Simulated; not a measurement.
# H₃NO: one molecule under many settings

How do the results and run time of H₃NO respond when the settings are drawn wide?

Method: the settings change from run to run; program: unnamed code, Gaussian basis.

### 1 The geometry

The structure was relaxed beforehand with PBE0-D4 in a triple-zeta def2 set.

SMILES `NO`, 5 atoms, charge 0, spin multiplicity 1.

Atoms are counted from 1 here; the program's logs count them from 0.

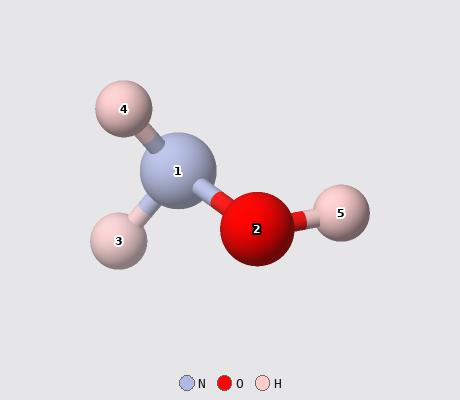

The geometry (nitrogen light blue, oxygen red, hydrogen pink); atoms are numbered from 1 in the order of the file.

### 2 PBE/x2c-TZVPPall

This run has charge +1, multiplicity 2, D3(BJ) with three-body dispersion, the search for lower states set to off.

in.yaml

```yaml
crystal:
  periodic: [false, false, false]
  atoms:
    - {symbol: N, position_ang: [-0.164982, -0.361406, -0.321157]}
    - {symbol: O, position_ang: [0.364648, 0.665760, 0.508275]}
    - {symbol: H, position_ang: [-0.162923, -1.190111, 0.266817]}
    - {symbol: H, position_ang: [-1.141418, -0.109681, -0.446369]}
    - {symbol: H, position_ang: [1.104676, 0.995428, -0.007557]}
basis:
  gaussian: {orbitals: x2c-TZVPPall}
total_charge: 1
magnetization: {spin_polarized: true, initial_magnetization: 1}
hamiltonian: {xc: {name: PBE}, dispersion: d3bjatm}
scf: {lower_state_search: off}
output: {forces: true}
```

The run is started by

```console
$ dft run in.yaml --threads 2 --pin off --events-out ev --progress --plain --max-ram 32768MiB --backend cpu
```

Output:

```text
Functional definition: PBE
  name "PBE"
  cite "Perdew, Burke & Ernzerhof, Phys. Rev. Lett. 77, 3865 (1996) doi:10.1103/PhysRevLett.77.3865"
  parent pbe
  parameter kappa = 0.804
  parameter beta = 0.06672455060314922
  exchange = pbe_x(kappa = kappa, mu = beta*pi^2/3)
  correlation = pbe_c(beta = beta)
these checks for a lower state are left out or cut short: stability, starts, cluster_reference, orbital_swaps, neighbouring_geometries, increment
483 factors; their error is unknown
mean field evaluation 1: about -3562.8096 eV, gradient 5.8e1 eV
mean field evaluation 2: about -3533.2247 eV, gradient 9.7e1 eV
mean field evaluation 4: about -3573.6499 eV, gradient 7.0e0 eV
mean field evaluation 8: about -3573.8314 eV, gradient 2.3e-1 eV
mean field evaluation 16: about -3573.8316 eV, gradient 6.0e-4 eV
mean field -3573.83155077 eV, -131.3358870609 hartree, gradient 4.8e-6 eV, S^2 0.752422; 0 other end points of the search recorded, 0 dependent functions left out
the calculation of the forces begins
reference -3573.83157170 eV, -131.3358878299 hartree; 9, 8 occupied and 95, 96 virtual orbitals, 483 factors
Total energy: -3573.86895806 eV, -131.3372617532 hartree
Relativity: scalar
Atom 0 at    -0.164982    -0.361406    -0.321157 Å, force    -0.358264     2.320744     4.007096 eV/Å
Atom 1 at     0.364648     0.665760     0.508275 Å, force    -1.164610    -2.353362    -1.968328 eV/Å
Atom 2 at    -0.162923    -1.190111     0.266817 Å, force     0.928106    -1.552930    -0.238999 eV/Å
Atom 3 at    -1.141418    -0.109681    -0.446369 Å, force    -0.866945     0.429100    -1.547020 eV/Å
Atom 4 at     1.104676     0.995428    -0.007557 Å, force     1.461713     1.156448    -0.252749 eV/Å
Dipole moment:    -0.125874    -0.285474    -0.259735 e Å
Checks for a lower state left out: stability, starts, cluster_reference, orbital_swaps, neighbouring_geometries, increment
```

Wall time 0.76 s (2 threads of AMD EPYC 7R13, shared host).

Largest force 4.644 eV/Å, ⟨S²⟩ 0.752.

### 3 BLYP/def2-TZVPP

This run has atoms shaken by 0.08 Å, finite nuclei, D3(BJ) with three-body dispersion, high accuracy.

in.yaml

```yaml
crystal:
  periodic: [false, false, false]
  atoms:
    - {symbol: N, position_ang: [-0.192229, -0.450541, -0.288923]}
    - {symbol: O, position_ang: [0.354976, 0.559387, 0.484642]}
    - {symbol: H, position_ang: [-0.099473, -1.130438, 0.192298]}
    - {symbol: H, position_ang: [-1.115480, 0.033767, -0.478125]}
    - {symbol: H, position_ang: [1.054297, 0.966533, -0.046467]}
basis:
  gaussian: {orbitals: def2-TZVPP, nuclear_model: gaussian}
hamiltonian: {xc: {name: BLYP}, dispersion: d3bjatm}
accuracy: high
output: {forces: true}
```

The command is unchanged.

Output:

```text
Functional definition: BLYP
  name "BLYP"
  cite "Becke, Phys. Rev. A 38, 3098 (1988) doi:10.1103/PhysRevA.38.3098"
  cite "Lee, Yang & Parr, Phys. Rev. B 37, 785 (1988) doi:10.1103/PhysRevB.37.785"
  parameter beta = 0.0042
  parameter a = 0.04918
  parameter b = 0.132
  parameter c = 0.2533
  parameter d = 0.349
  exchange = b88_x(beta = beta)
  correlation = lyp_c(a = a, b = b, c = c, d = d)
1801 factors; integrals over basis functions are off by at most 3.2e-9 eV
mean field evaluation 1: about -3575.9508 eV, gradient 6.6e1 eV
mean field evaluation 2: about -3559.4258 eV, gradient 1.1e2 eV
mean field evaluation 4: about -3583.5741 eV, gradient 8.1e0 eV
mean field evaluation 8: about -3583.6730 eV, gradient 1.9e-1 eV
mean field evaluation 16: about -3583.6730 eV, gradient 1.4e-5 eV
mean field -3583.67302871 eV, -131.6975547042 hartree, gradient 4.4e-8 eV, S^2 0.000000; 0 other end points of the search recorded, 0 dependent functions left out
the calculation of the forces begins
reference -3583.67306902 eV, -131.6975561856 hartree; 9, 9 occupied and 95, 95 virtual orbitals, 1801 factors
Total energy: -3583.74970165 eV, -131.7003723829 hartree
Atom 0 at    -0.192229    -0.450541    -0.288923 Å, force    -2.827070    11.637142    -9.729913 eV/Å
Atom 1 at     0.354976     0.559387     0.484642 Å, force     1.844106     2.226488     1.938691 eV/Å
Atom 2 at    -0.099473    -1.130438     0.192298 Å, force     0.167694   -11.535120     7.725319 eV/Å
Atom 3 at    -1.115480     0.033767    -0.478125 Å, force     0.596708    -2.351054     0.189998 eV/Å
Atom 4 at     1.054297     0.966533    -0.046467 Å, force     0.218563     0.022545    -0.124095 eV/Å
Dipole moment:    -0.047126    -0.011492    -0.087559 e Å
```

Wall time 2.5 s (2 threads of AMD EPYC 7R13, shared host); peak memory 0.25 GiB.

Largest force 15.430 eV/Å, dipole 0.48 D.

### 4 revPBE/cc-pVTZ

Set apart from the defaults: atoms shaken by 0.08 Å.

in.yaml

```yaml
crystal:
  periodic: [false, false, false]
  atoms:
    - {symbol: N, position_ang: [-0.082885, -0.414140, -0.439161]}
    - {symbol: O, position_ang: [0.282596, 0.661536, 0.230692]}
    - {symbol: H, position_ang: [-0.259168, -1.096275, 0.374435]}
    - {symbol: H, position_ang: [-1.164024, -0.163547, -0.430713]}
    - {symbol: H, position_ang: [1.137321, 1.039688, 0.041559]}
basis:
  gaussian: {orbitals: cc-pVTZ}
hamiltonian: {xc: {name: revPBE}}
output: {forces: true}
```

Same command.

Output:

```text
Functional definition: revPBE
  name "revPBE"
  cite "Zhang & Yang, Phys. Rev. Lett. 80, 890 (1998) doi:10.1103/PhysRevLett.80.890"
  cite "Perdew, Burke & Ernzerhof, Phys. Rev. Lett. 77, 3865 (1996) doi:10.1103/PhysRevLett.77.3865"
  parameter kappa = 1.245
  parameter beta = 0.06672455060314922
  exchange = pbe_x(kappa = kappa, mu = beta*pi^2/3)
  correlation = pbe_c(beta = beta)
522 factors; their error is unknown
mean field evaluation 1: about -3578.3127 eV, gradient 5.5e1 eV
mean field evaluation 2: about -3566.3119 eV, gradient 9.5e1 eV
mean field evaluation 4: about -3583.7253 eV, gradient 1.8e0 eV
mean field evaluation 8: about -3583.7311 eV, gradient 4.5e-2 eV
mean field evaluation 16: about -3583.7153 eV, gradient 1.2e-5 eV
mean field -3583.71526573 eV, -131.6991068860 hartree, gradient 1.2e-5 eV, S^2 0.000000; 0 other end points of the search recorded, 0 dependent functions left out
the calculation of the forces begins
reference -3583.71529497 eV, -131.6991079607 hartree; 9, 9 occupied and 93, 93 virtual orbitals, 522 factors
Total energy: -3583.71529497 eV, -131.6991079607 hartree
Atom 0 at    -0.082885    -0.414140    -0.439161 Å, force    -4.555514    -3.807905    -0.432968 eV/Å
Atom 1 at     0.282596     0.661536     0.230692 Å, force     1.012313     5.331639     3.907978 eV/Å
Atom 2 at    -0.259168    -1.096275     0.374435 Å, force     0.889485    -0.152353    -1.134681 eV/Å
Atom 3 at    -1.164024    -0.163547    -0.430713 Å, force     1.742270    -0.843748    -1.339225 eV/Å
Atom 4 at     1.137321     1.039688     0.041559 Å, force     0.911447    -0.527633    -1.001105 eV/Å
Dipole moment:     0.007867     0.013261     0.120948 e Å
```

Wall time 0.6 s (2 threads of AMD EPYC 7R13, shared host).

Largest force 6.688 eV/Å, dipole 0.59 D.

### 5 revPBE0/def2-SVPD

Set apart from the defaults: density fitting with def2-universal-jkfit, the search for lower states set to full.

in.yaml

```yaml
crystal:
  periodic: [false, false, false]
  atoms:
    - {symbol: N, position_ang: [-0.164982, -0.361406, -0.321157]}
    - {symbol: O, position_ang: [0.364648, 0.665760, 0.508275]}
    - {symbol: H, position_ang: [-0.162923, -1.190111, 0.266817]}
    - {symbol: H, position_ang: [-1.141418, -0.109681, -0.446369]}
    - {symbol: H, position_ang: [1.104676, 0.995428, -0.007557]}
basis:
  gaussian: {orbitals: def2-SVPD, fitting: {mean_field: def2-universal-jkfit}}
hamiltonian: {xc: {name: revPBE0}}
scf: {lower_state_search: full}
```

The command is unchanged.

Output:

```text
Functional definition: revPBE0
  name "revPBE0"
  cite "Zhang & Yang, Phys. Rev. Lett. 80, 890 (1998) doi:10.1103/PhysRevLett.80.890"
  cite "Adamo & Barone, J. Chem. Phys. 110, 6158 (1999) doi:10.1063/1.478522"
  cite "Perdew, Burke & Ernzerhof, Phys. Rev. Lett. 77, 3865 (1996) doi:10.1103/PhysRevLett.77.3865"
  parameter a = 0.25
  parameter kappa = 1.245
  parameter beta = 0.06672455060314922
  exchange = (1 - a)*pbe_x(kappa = kappa, mu = beta*pi^2/3) + a*exact_x
  correlation = pbe_c(beta = beta)
208 factors; integrals over basis functions are off by at most 1.9e-1 eV
mean field evaluation 1: about -3577.1328 eV, gradient 3.9e1 eV
mean field evaluation 2: about -3577.1333 eV, gradient 3.9e1 eV
mean field evaluation 4: about -3580.0812 eV, gradient 4.8e0 eV
mean field evaluation 8: about -3580.1215 eV, gradient 1.9e-2 eV
mean field -3580.12149504 eV, -131.5670382492 hartree, gradient 1.7e-5 eV, S^2 0.000000; 0 other end points of the search recorded, 0 dependent functions left out
reference -3580.12152641 eV, -131.5670394021 hartree; 9, 9 occupied and 58, 58 virtual orbitals, 208 factors
Total energy: -3580.12152641 eV, -131.5670394021 hartree
```

Run time: 0.35 s. Hardware: 2 threads of AMD EPYC 7R13, shared host.

### 6 BHLYP/def2-SVP

Options: D4 dispersion, relativity set to none.

Edit in.yaml of step 5 so:

```diff
@@ -9,4 +9,4 @@
 basis:
-  gaussian: {orbitals: def2-SVPD, fitting: {mean_field: def2-universal-jkfit}}
-hamiltonian: {xc: {name: revPBE0}}
-scf: {lower_state_search: full}
+  gaussian: {orbitals: def2-SVP}
+hamiltonian: {xc: {name: BHLYP}, dispersion: d4, pseudopotentials: {relativity: none}}
+output: {forces: true}
```

Same command.

Output:

```text
Functional definition: BHLYP
  name "BHLYP"
  cite "Becke, J. Chem. Phys. 98, 1372 (1993) doi:10.1063/1.464304"
  cite "Becke, Phys. Rev. A 38, 3098 (1988) doi:10.1103/PhysRevA.38.3098"
  cite "Lee, Yang & Parr, Phys. Rev. B 37, 785 (1988) doi:10.1103/PhysRevB.37.785"
  parameter a = 0.5
  exchange = (1 - a)*b88_x + a*exact_x
  correlation = lyp_c
431 factors; integrals over basis functions are off by at most 1.3e-3 eV
mean field evaluation 1: about -3577.2367 eV, gradient 3.2e1 eV
mean field evaluation 2: about -3577.9139 eV, gradient 2.7e1 eV
mean field evaluation 4: about -3579.2266 eV, gradient 9.9e-1 eV
mean field evaluation 8: about -3579.2276 eV, gradient 4.6e-3 eV
mean field -3579.22761802 eV, -131.5341888747 hartree, gradient 1.3e-5 eV, S^2 0.000000; 0 other end points of the search recorded, 0 dependent functions left out
the calculation of the forces begins
reference -3579.22771643 eV, -131.5341924910 hartree; 9, 9 occupied and 34, 34 virtual orbitals, 431 factors
Total energy: -3579.25563748 eV, -131.5352185707 hartree
Atom 0 at    -0.164982    -0.361406    -0.321157 Å, force     0.077763     0.355497     0.431823 eV/Å
Atom 1 at     0.364648     0.665760     0.508275 Å, force     0.095332    -0.296752    -0.580309 eV/Å
Atom 2 at    -0.162923    -1.190111     0.266817 Å, force    -0.049272     0.104516    -0.102543 eV/Å
Atom 3 at    -1.141418    -0.109681    -0.446369 Å, force     0.124858    -0.087709     0.024345 eV/Å
Atom 4 at     1.104676     0.995428    -0.007557 Å, force    -0.248681    -0.075552     0.226684 eV/Å
Dipole moment:    -0.061470    -0.099326    -0.066112 e Å
```

Run time: 0.4 s. Hardware: 2 threads of AMD EPYC 7R13, shared host.

Largest force 0.659 eV/Å, dipole 0.64 D.

(Part 1 of 2 ends here.)
